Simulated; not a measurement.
# Relaxation around an O vacancy in YOF

An O vacancy in YOF, a crystal with space group R3̄m: neutral, in a supercell of 35 atoms. The atoms were relaxed with PBEsol.

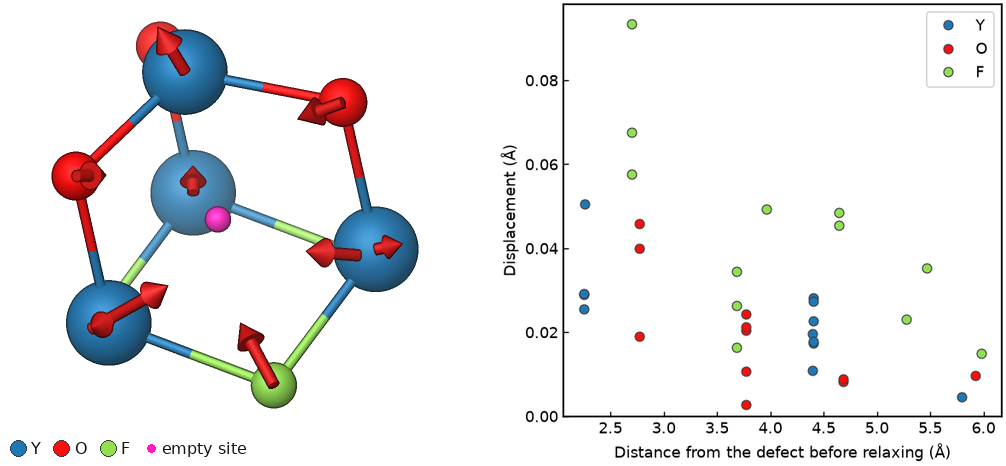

Left: the surroundings of the defect before relaxing, with arrows 16 times as long as the displacements. Right: how far each atom moves.

The nearest neighbours of the empty site are four Y. Their distance from it grows from 2.25 to 2.28 Å on average. The largest displacement is 0.09 Å; beyond 3.3 Å, half the shortest distance between a defect and its periodic image, no atom moves by more than 0.05 Å.

Measured cost: 20 s on 2 threads of Arm Neoverse V2, shared host (relaxation of atoms, PBEsol, Y12O11F12, 35 atoms, k-mesh 1×1×1, cutoff 420 eV).
